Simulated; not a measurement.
# InSe (C2/m): bands and what follows from them, part 2 of 2

Aim: the bands of InSe (C2/m) near the Fermi level, with what follows from them: effective masses and transport coefficients.

DFT r²SCAN, scalar-relativistic, plane waves, PAW. The steps go on from the part before.

## (4) Levels about the band edges

Input file input.yaml:

```yaml
crystal:
  lattice:
    - [5.9037480911, -2.0550695103, -0.0093517252]
    - [5.9037480911, 2.0550695103, -0.0093517252]
    - [-1.6160767368, 0.0, 4.2998206387]
  atoms:
    - { symbol: In, position: [0.8860068456, 0.8860068456, 0.0272833473] }
    - { symbol: In, position: [0.1139931544, 0.1139931544, 0.9727166527] }
    - { symbol: Se, position: [0.6555246897, 0.6555246897, 0.6446571331] }
    - { symbol: Se, position: [0.3444753103, 0.3444753103, 0.3553428669] }
basis:
  ecutwfc: 500
  ecutrho_ratio: 4
kpoints:
  mp_grid: { grid: [10, 10, 8] }
hamiltonian:
  xc: r2scan
scf:
  occupations: { method: gaussian, width: 0.05 }
output:
  forces: true
  stress: true
  eigenvalues: true
  eigenstates:
    kpoints:
      - [0.295447116, 0.295336692, -0.336803184]
      - [0.306722445, 0.30661202, -0.339889663]
      - [0.284171788, 0.284061363, -0.333716704]
      - [0.291522223, 0.299261585, -0.336803184]
      - [0.29937201, 0.291411798, -0.336803184]
      - [0.295429256, 0.295318831, -0.328591131]
      - [0.295464977, 0.295354552, -0.345015236]
      - [0.300644659, 0.306084872, -0.338985654]
      - [0.290249574, 0.284588512, -0.334620713]
      - [0.303407348, 0.303296923, -0.333178856]
      - [0.287486884, 0.28737646, -0.340427511]
      - [0.292659168, 0.298099381, -0.330996386]
      - [0.298235065, 0.292574002, -0.342609982]
      - [0.29968058, 0.304102232, -0.333843932]
      - [0.291213653, 0.286571151, -0.339762435]
      - [0.371744092, 0.371812227, -0.023860245]
      - [0.38301942, 0.383087556, -0.026946724]
      - [0.360468764, 0.360536899, -0.020773766]
      - [0.367819198, 0.375737121, -0.023860245]
      - [0.375668986, 0.367887334, -0.023860245]
      - [0.371726231, 0.371794367, -0.015648193]
      - [0.371761952, 0.371830088, -0.032072298]
      - [0.376941634, 0.382560407, -0.026042715]
      - [0.36654655, 0.361064047, -0.021677775]
      - [0.379704324, 0.379772459, -0.020235917]
      - [0.36378386, 0.363851995, -0.027484573]
      - [0.368956144, 0.374574917, -0.018053447]
      - [0.37453204, 0.369049538, -0.029667043]
      - [0.375977556, 0.380577768, -0.020900994]
      - [0.367510628, 0.363046687, -0.026819496]
    de_dk: true
    e_range: [-1.210510135149, 1.226247023403]
```

On the command line:

```console
> dft run input.yaml --threads 4 --pin off --max-ram 9216MiB --backend cpu --events-out ev --progress --plain --runs-dir out
```

What it wrote:

```text
Warning: RAYON_NUM_THREADS=4 ignored (pool sized by the plan → 4); use --threads N
Engine: dft, aarch64-unknown-linux-gnu
Pseudopotentials: kind: paw
Pseudopotential: In, paw, valence charge 13, recommended cutoff 500 eV (meta_gga), In.paw
Pseudopotential: Se, paw, valence charge 16, recommended cutoff 500 eV (meta_gga), Se.paw
Functional definition: r2SCAN
  parameter k0 = 0.174
  parameter k1 = 0.065
  parameter a1 = 4.9479
  exchange = r2scan_x(k0 = k0, k1 = k1, a1 = a1)
  correlation = r2scan_c
Crystal: 4 atoms, lattice volume = 104.274 Å³
Basis set: ecut = 500 eV, 2677 PW (Γ), exchange–correlation on 192×192×144 points (64 copies of the dense FFT grid, shifted against one another)
Bands: 35, of which v1, the nominal top of the filled ones, is band 29 counted from 1 (28 counted from 0)
Symmetry: 4 space group operations
Space group: C2/m (ITA 12), of the structure as read, at distance tolerance 4.7e-5 Å
k-points: 227 of 800
Non-local potential: In, projectors of the file, l = 0: 2, l = 1: 2, l = 2: 2, l = 3: 2
Non-local potential: Se, projectors of the file, l = 0: 2, l = 1: 2, l = 2: 3, l = 3: 1
PAW form: soft (Blöchl's): semilocal exchange-correlation on the pseudo side does not see the compensation charge
PAW frozen core: In, regenerated for the run's functional (the file was generated under x = pbe(κ = 0.804, μ = 0.2195149727645171), c = pbe(β = 0.06672455060314922))
PAW frozen core: Se, regenerated for the run's functional (the file was generated under x = pbe(κ = 0.804, μ = 0.2195149727645171), c = pbe(β = 0.06672455060314922))
PAW one-centre angular grid: In, 590 points (default); XC on 289 of its mesh's 2783 points in the sphere
PAW one-centre angular grid: Se, 590 points (default); XC on 160 Gauss nodes
Initial density: superposition of atomic densities (neutral atoms: chi_scale 0, normalization atom), corrected by the library's trained network
Initial wavefunctions: pseudopotential atomic-orbital guess
Functional: x = r2scan, c = r2scan; τ floored in thin density (d = 2e-4 eV/Å³)
SCF iter   1: F=—  HF=-22182.435386 eV  |F-HF|=—  |Δ(HF+E_count)|=         —  Δρ=7.04e-3  dr2=4.16e-2  dr2_τ=1.39e-2  ethr=1.77e-3  ⟨swp⟩=7.1  Hψ=34073  notcnv=0
preconditioner: auto → Resta (q_TF=auto, 2.474 Å⁻¹)  ε∞=3.3  [insulator: Δε(μ)=1.179 eV  Ē_g=14.843 eV  σ=0.050 eV  W_gap=1.00  n_scr=32 (ndim 8)  ℏωp=22.4 eV  f_vac=0.012  D(μ)=0.00/eV (n_scr^D=0)  ε∞_Penn≈3.3]
SCF iter   2: F=—  HF=-22182.451114 eV  |F-HF|=—  |Δ(HF+E_count)|=   1.57e-2  Δρ=3.01e-3  dr2=8.42e-3  dr2_τ=3.29e-4  ethr=7.17e-5  ⟨swp⟩=2.0  Hψ=15085  notcnv=0  defer=379
SCF iter   3: F=—  HF=-22182.451517 eV  |F-HF|=—  |Δ(HF+E_count)|=   4.02e-4  Δρ=8.77e-4  dr2=7.40e-4  dr2_τ=1.65e-5  ethr=1.45e-5  ⟨swp⟩=3.0  Hψ=11968  notcnv=0  defer=379
SCF iter   4: F=—  HF=-22182.451687 eV  |F-HF|=—  |Δ(HF+E_count)|=   1.70e-4  Δρ=2.29e-4  dr2=4.33e-5  dr2_τ=1.90e-6  ethr=1.28e-6  ⟨swp⟩=3.0  Hψ=14149  notcnv=0  defer=379
SCF iter   5: F=—  HF=-22182.451703 eV  |F-HF|=—  |Δ(HF+E_count)|=   1.59e-5  Δρ=6.97e-5  dr2=5.00e-6  dr2_τ=2.06e-7  ethr=7.47e-8  ⟨swp⟩=2.0  Hψ=14149  notcnv=0  defer=379
SCF iter   6: F=—  HF=-22182.451710 eV  |F-HF|=—  |Δ(HF+E_count)|=   6.93e-6  Δρ=1.47e-5  dr2=2.62e-7  dr2_τ=7.54e-9  ethr=8.63e-9  ⟨swp⟩=2.0  Hψ=11686  notcnv=0  defer=379
SCF iter   7: F=—  HF=-22182.451710 eV  |F-HF|=—  |Δ(HF+E_count)|=   2.34e-7  Δρ=3.66e-6  dr2=1.45e-8  dr2_τ=1.48e-9  ethr=4.51e-10  ⟨swp⟩=3.0  Hψ=14043  notcnv=0  defer=379
SCF iter   8: F=—  HF=-22182.451710 eV  |F-HF|=—  |Δ(HF+E_count)|=   6.91e-9  Δρ=1.09e-6  dr2=1.45e-9  dr2_τ=1.53e-10  ethr=2.50e-11  ⟨swp⟩=2.0  Hψ=11879  notcnv=0  defer=379
SCF iter   9: F=—  HF=-22182.451710 eV  |F-HF|=—  |Δ(HF+E_count)|=  3.35e-10  Δρ=2.00e-7  dr2=5.12e-11  dr2_τ=2.96e-12  ethr=2.50e-12  ⟨swp⟩=2.0  Hψ=11879  notcnv=0  defer=379
SCF iter  10: F=-22182.451710 eV  HF=-22182.451710 eV  |F-HF|=1.46e-11  |Δ(HF+E_count)|=  1.82e-11  Δρ=4.53e-8  dr2=2.35e-12  dr2_τ=2.19e-13  ethr=1.00e-12  ⟨swp⟩=11.0  Hψ=39918  notcnv=0
SCF 1 converged in 10 iterations: F = -22182.451710 eV  dr2 = 2.35e-12
NSCF: frozen V_eff on 30 k-points
SCF converged after 10 iterations
Free energy (F): -22182.451710 eV
Harris-Foulkes:  -22182.451710 eV  (|F-HF|=1.46e-11)
Internal energy: -22182.451710 eV  (E = F + TS)
E sigma→0 (E₀):  -22182.451710 eV
Fermi energy:    8.872497 eV
--- Per-component energies (eV) ---
  E_band       = -868.466935
  E_kinetic    = 723.667065
  E_local      = -7310.858471  (includes V_loc(G=0)·N_el)
  E_nonlocal   = -454.912801
  E_hartree    = 3392.660336
  E_xc         = -598.774831
  E_vxc        = -424.676350  (∫ρ·V_xc dr)
  E_paw        = -12219.006158  (= ΣΔE_a)
  E_vpaw       = -211.802370  (= ΣTr[D̂ρ^β])
  E_aug_tail   = -0.000396  (compensation charges beyond the density's cutoff)
  E_vtau       = 24.795724  (kinetic-family band-sum trace: ∫τ·v_τ [+ j·A + Jᵃ·Aᵃ] dr)
  E_ewald      = -5713.628006
  E_core_change = -1.598449  (= ΣΔE_core)
  E_smearing   = -0.000000  (= −TS)
  E_closure    = 0.000000  (closes the sum)
  Σ components = -22182.451710   (vs F -22182.451710, Δ=0.00e0)
--- Forces (eV/Å), atoms counted from 1 ---
  atom   1  In     0.01147043     0.00000000     0.00862030
  atom   2  In    -0.01147043     0.00000000    -0.00862030
  atom   3  Se     0.00194585     0.00000000    -0.00171768
  atom   4  Se    -0.00194585     0.00000000     0.00171768
  max |Σ_I F_I| component: 0.00e0 eV/Å
--- Stress (GPa, compression-positive) ---
        1.259128       0.000000       0.114131
        0.000000       1.373699       0.000000
        0.114130       0.000000       1.555550
  P = ⅓ Tr σ = 1.3961 GPa (13.961 kbar)
--- Band table (eV; the first three rows and the last of 227) ---
  k-point 0: bands = ["-39.6493", "-39.6485", "-39.6469", "-39.6465", "-39.6273", "-39.6270", "-39.6210", "-39.6206", "-39.6121", "-39.6121", "-6.9242", "-6.8147", "-6.5870", "-6.5730", "-6.5338", "-6.5331", "-6.4896", "-6.3998", "-6.3865", "-6.2363", "-5.7304", "-3.6920", "3.6285", "4.0922", "4.5576", "5.6557", "5.8669", "6.4925", "6.7553", "11.2197", "12.0069", "12.6824", "13.6442", "14.1591", "14.2416"]
  k-point 1: bands = ["-39.6493", "-39.6485", "-39.6469", "-39.6465", "-39.6273", "-39.6270", "-39.6210", "-39.6206", "-39.6121", "-39.6121", "-6.9252", "-6.8145", "-6.5883", "-6.5716", "-6.5357", "-6.5336", "-6.4892", "-6.3996", "-6.3851", "-6.2381", "-5.6515", "-3.7650", "3.3733", "3.9096", "4.4403", "5.9157", "5.9987", "6.8064", "6.9753", "11.0263", "11.4275", "12.9292", "13.2535", "13.9669", "15.1127"]
  k-point 2: bands = ["-39.6493", "-39.6485", "-39.6469", "-39.6465", "-39.6273", "-39.6271", "-39.6210", "-39.6206", "-39.6121", "-39.6121", "-6.9269", "-6.8143", "-6.5915", "-6.5679", "-6.5416", "-6.5318", "-6.4884", "-6.3989", "-6.3823", "-6.2421", "-5.4303", "-3.9727", "2.7497", "3.5192", "4.7361", "6.0525", "6.6519", "6.9142", "7.6779", "10.5234", "10.5908", "12.6230", "13.2634", "14.6047", "15.3371"]
  k-point 226: bands = ["-39.6495", "-39.6483", "-39.6471", "-39.6463", "-39.6273", "-39.6271", "-39.6209", "-39.6207", "-39.6121", "-39.6120", "-6.9263", "-6.6964", "-6.6615", "-6.6369", "-6.5730", "-6.5352", "-6.4887", "-6.4518", "-6.3025", "-6.2277", "-5.1285", "-4.1203", "1.7802", "2.8778", "5.7814", "6.5441", "6.6745", "7.0738", "7.9060", "10.7068", "11.7450", "11.7629", "12.7135", "13.7707", "14.5788"]
```

Run time: 39 s. Hardware: 4 threads of Arm Neoverse V1, shared host; peak memory 1.2 GiB.

Result: volume 26.069 Å³/atom, pressure 1.40 GPa, gap on the mesh 1.18 eV.

## (5) Masses at the band edges

Effective masses from the curvatures, in electron masses (holes for the valence edge):

```tsv
edge	band from the edge	degeneracy	x	y	z	[110]	[111]
valence	1	1	0.26	0.32	0.32	0.29	0.56
conduction	1	1	0.14	0.43	0.44	0.21	0.19
```

The edges lie at k = (0.30, 0.30, -0.34) and (0.37, 0.37, -0.02).

## (6) States of the whole zone by energy, transport at constant relaxation time

Input file input.yaml:

```yaml
crystal:
  lattice:
    - [5.9037480911, -2.0550695103, -0.0093517252]
    - [5.9037480911, 2.0550695103, -0.0093517252]
    - [-1.6160767368, 0.0, 4.2998206387]
  atoms:
    - { symbol: In, position: [0.8860068456, 0.8860068456, 0.0272833473] }
    - { symbol: In, position: [0.1139931544, 0.1139931544, 0.9727166527] }
    - { symbol: Se, position: [0.6555246897, 0.6555246897, 0.6446571331] }
    - { symbol: Se, position: [0.3444753103, 0.3444753103, 0.3553428669] }
basis:
  ecutwfc: 500
  ecutrho_ratio: 4
kpoints:
  mp_grid: { grid: [10, 10, 8] }
hamiltonian:
  xc: r2scan
scf:
  occupations: { method: gaussian, width: 0.05 }
output:
  forces: true
  stress: true
  eigenvalues: true
  states_by_energy: { minimum_broadening: 0.05 }
```

On the command line:

```console
> dft run input.yaml --threads 4 --pin off --max-ram 9216MiB --backend cpu --events-out ev --progress --plain --runs-dir out
```

What it wrote:

```text
Warning: RAYON_NUM_THREADS=4 ignored (pool sized by the plan → 4); use --threads N
[... 10 set-up lines as earlier in the session ...]
Crystal: 4 atoms, lattice volume = 104.274 Å³
Basis set: ecut = 500 eV, 2677 PW (Γ), exchange–correlation on 192×192×144 points (64 copies of the dense FFT grid, shifted against one another)
Bands: 35, of which v1, the nominal top of the filled ones, is band 29 counted from 1 (28 counted from 0)
[... 2 set-up lines as earlier in the session ...]
k-points: 227 of 800
[... 10 set-up lines as earlier in the session ...]
SCF iter   1: F=—  HF=-22182.435386 eV  |F-HF|=—  |Δ(HF+E_count)|=         —  Δρ=7.04e-3  dr2=4.16e-2  dr2_τ=1.39e-2  ethr=1.77e-3  ⟨swp⟩=7.1  Hψ=34073  notcnv=0
preconditioner: auto → Resta (q_TF=auto, 2.474 Å⁻¹)  ε∞=3.3  [insulator: Δε(μ)=1.179 eV  Ē_g=14.843 eV  σ=0.050 eV  W_gap=1.00  n_scr=32 (ndim 8)  ℏωp=22.4 eV  f_vac=0.012  D(μ)=0.00/eV (n_scr^D=0)  ε∞_Penn≈3.3]
SCF iter   2: F=—  HF=-22182.451114 eV  |F-HF|=—  |Δ(HF+E_count)|=   1.57e-2  Δρ=3.01e-3  dr2=8.42e-3  dr2_τ=3.29e-4  ethr=7.17e-5  ⟨swp⟩=2.0  Hψ=15085  notcnv=0  defer=379
SCF iter   3: F=—  HF=-22182.451517 eV  |F-HF|=—  |Δ(HF+E_count)|=   4.02e-4  Δρ=8.77e-4  dr2=7.40e-4  dr2_τ=1.65e-5  ethr=1.45e-5  ⟨swp⟩=3.0  Hψ=11968  notcnv=0  defer=379
SCF iter   4: F=—  HF=-22182.451687 eV  |F-HF|=—  |Δ(HF+E_count)|=   1.70e-4  Δρ=2.29e-4  dr2=4.33e-5  dr2_τ=1.90e-6  ethr=1.28e-6  ⟨swp⟩=3.0  Hψ=14149  notcnv=0  defer=379
SCF iter   5: F=—  HF=-22182.451707 eV  |F-HF|=—  |Δ(HF+E_count)|=   2.03e-5  Δρ=6.97e-5  dr2=5.00e-6  dr2_τ=2.06e-7  ethr=7.47e-8  ⟨swp⟩=2.0  Hψ=14149  notcnv=0  defer=379
SCF iter   6: F=—  HF=-22182.451710 eV  |F-HF|=—  |Δ(HF+E_count)|=   2.52e-6  Δρ=1.47e-5  dr2=2.62e-7  dr2_τ=7.55e-9  ethr=8.63e-9  ⟨swp⟩=2.0  Hψ=11686  notcnv=0  defer=379
SCF iter   7: F=-22182.451710 eV  HF=-22182.451710 eV  |F-HF|=3.74e-9  |Δ(HF+E_count)|=   2.34e-7  Δρ=3.66e-6  dr2=1.45e-8  dr2_τ=1.48e-9  ethr=1.72e-10  ⟨swp⟩=9.4  Hψ=34374  notcnv=0
SCF 1 converged in 7 iterations: F = -22182.451710 eV  dr2 = 1.45e-8
NSCF: frozen V_eff on 8 k-points
SCF converged after 7 iterations
Free energy (F): -22182.451710 eV
Harris-Foulkes:  -22182.451710 eV  (|F-HF|=3.74e-9)
Internal energy: -22182.451710 eV  (E = F + TS)
E sigma→0 (E₀):  -22182.451710 eV
Fermi energy:    8.872499 eV
--- Per-component energies (eV) ---
  E_band       = -868.468313
  E_kinetic    = 723.666755
  E_local      = -7310.858583  (includes V_loc(G=0)·N_el)
  E_nonlocal   = -454.912578
  E_hartree    = 3392.660301
  E_xc         = -598.774681
  E_vxc        = -424.676118  (∫ρ·V_xc dr)
  E_paw        = -12219.006074  (= ΣΔE_a)
  E_vpaw       = -211.803248  (= ΣTr[D̂ρ^β])
  E_aug_tail   = -0.000396  (compensation charges beyond the density's cutoff)
  E_vtau       = 24.795703  (kinetic-family band-sum trace: ∫τ·v_τ [+ j·A + Jᵃ·Aᵃ] dr)
  E_ewald      = -5713.628006
  E_core_change = -1.598449  (= ΣΔE_core)
  E_smearing   = -0.000000  (= −TS)
  E_closure    = -0.000000  (closes the sum)
  Σ components = -22182.451710   (vs F -22182.451710, Δ=0.00e0)
--- Forces (eV/Å), atoms counted from 1 ---
  atom   1  In     0.01149648     0.00000000     0.00860629
  atom   2  In    -0.01149648     0.00000000    -0.00860629
  atom   3  Se     0.00194832     0.00000000    -0.00170856
  atom   4  Se    -0.00194832     0.00000000     0.00170856
  max |Σ_I F_I| component: 1.52e-18 eV/Å
--- Stress (GPa, compression-positive) ---
        1.258981       0.000000       0.114185
        0.000000       1.373588       0.000000
        0.114184       0.000000       1.555513
  P = ⅓ Tr σ = 1.3960 GPa (13.960 kbar)
--- Band table (eV; the first three rows and the last of 227) ---
  k-point 0: bands = ["-39.6493", "-39.6486", "-39.6470", "-39.6465", "-39.6274", "-39.6271", "-39.6211", "-39.6206", "-39.6122", "-39.6122", "-6.9242", "-6.8147", "-6.5870", "-6.5730", "-6.5338", "-6.5332", "-6.4896", "-6.3999", "-6.3865", "-6.2363", "-5.7303", "-3.6920", "3.6285", "4.0922", "4.5576", "5.6557", "5.8670", "6.4925", "6.7553", "11.2197", "12.0069", "12.6824", "13.6442", "14.1591", "14.2416"]
  k-point 1: bands = ["-39.6493", "-39.6486", "-39.6470", "-39.6466", "-39.6274", "-39.6271", "-39.6211", "-39.6206", "-39.6122", "-39.6121", "-6.9253", "-6.8145", "-6.5884", "-6.5716", "-6.5357", "-6.5336", "-6.4892", "-6.3996", "-6.3851", "-6.2381", "-5.6515", "-3.7649", "3.3733", "3.9097", "4.4403", "5.9157", "5.9988", "6.8064", "6.9753", "11.0263", "11.4275", "12.9292", "13.2535", "13.9669", "15.1127"]
  k-point 2: bands = ["-39.6493", "-39.6485", "-39.6469", "-39.6466", "-39.6273", "-39.6271", "-39.6210", "-39.6207", "-39.6122", "-39.6121", "-6.9269", "-6.8144", "-6.5915", "-6.5679", "-6.5417", "-6.5318", "-6.4885", "-6.3990", "-6.3824", "-6.2422", "-5.4303", "-3.9726", "2.7497", "3.5193", "4.7361", "6.0526", "6.6519", "6.9142", "7.6779", "10.5234", "10.5908", "12.6230", "13.2634", "14.6047", "15.3371"]
  k-point 226: bands = ["-39.6495", "-39.6484", "-39.6472", "-39.6463", "-39.6273", "-39.6271", "-39.6210", "-39.6207", "-39.6122", "-39.6121", "-6.9264", "-6.6964", "-6.6615", "-6.6369", "-6.5730", "-6.5352", "-6.4887", "-6.4518", "-6.3026", "-6.2278", "-5.1285", "-4.1203", "1.7802", "2.8778", "5.7815", "6.5441", "6.6745", "7.0738", "7.9060", "10.7068", "11.7450", "11.7630", "12.7135", "13.7707", "14.5788"]
```

Run time: 25 min. Hardware: 4 threads of Arm Neoverse V1, shared host; peak memory 2.4 GiB.

This gives: volume 26.069 Å³/atom, pressure 1.40 GPa, gap on the mesh 1.18 eV.

A script then sums the file of states by energy over Fermi windows, for rigid-band transport at a constant relaxation time τ. Negative carriers are holes, and the chemical potential counts from the run's Fermi level:

```tsv
T (K)	electrons added (10¹⁹ cm⁻³)	chemical potential (eV)	σ/τ xx (10²⁰/Ω m s)	Seebeck xx (μV/K)	Seebeck zz (μV/K)	Lorenz xx (10⁻⁸ V²/K²)
600	1	0.517	0.0178	-326	-332	2.61
600	-1	-0.490	0.0077	343	321	2.19
600	10	0.677	0.165	-175	-176	2.75
600	-10	-0.642	0.0701	172	146	2.36
600	100	0.934	1.39	-81	-84	2.20
600	-100	-0.904	0.469	83	48	2.28
900	1	0.424	0.0163	-420	-424	2.61
900	-1	-0.393	0.00662	421	385	2.34
900	10	0.626	0.156	-246	-248	2.49
900	-10	-0.593	0.0619	239	201	2.33
900	100	0.915	1.35	-113	-115	2.09
900	-100	-0.885	0.454	112	76	2.12
```

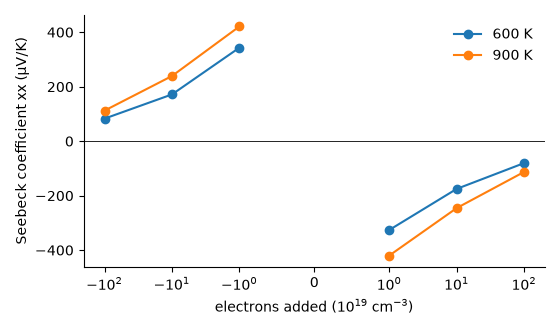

Seebeck coefficient against doping.

## (7) Results

This closing draws on all 2 parts.

```
                          quantity                                                   value
   mass at the valence edge, x y z                                          0.26 0.32 0.32
mass at the conduction edge, x y z                                          0.14 0.43 0.44
             largest S²σ/τ along x  at 900 K with 100 × 10¹⁹ cm⁻³ electrons, S = -113 μV/K
```

**Reading.** Electrons are lighter than the top holes: the harmonic means over x, y and z are 0.26 and 0.30. An edge isn't at an exact extremum, so its masses are rough. Among the cases computed, S²σ/τ along x is largest at 900 K for electron doping of 100 × 10¹⁹ cm⁻³. That is the edge of the range tried, not a located peak. The gap is the Kohn–Sham one, unshifted (where it is too small, thermally excited carriers are overstated). No dispersion term is included, so distances between weakly bound layers or units are the least certain numbers.
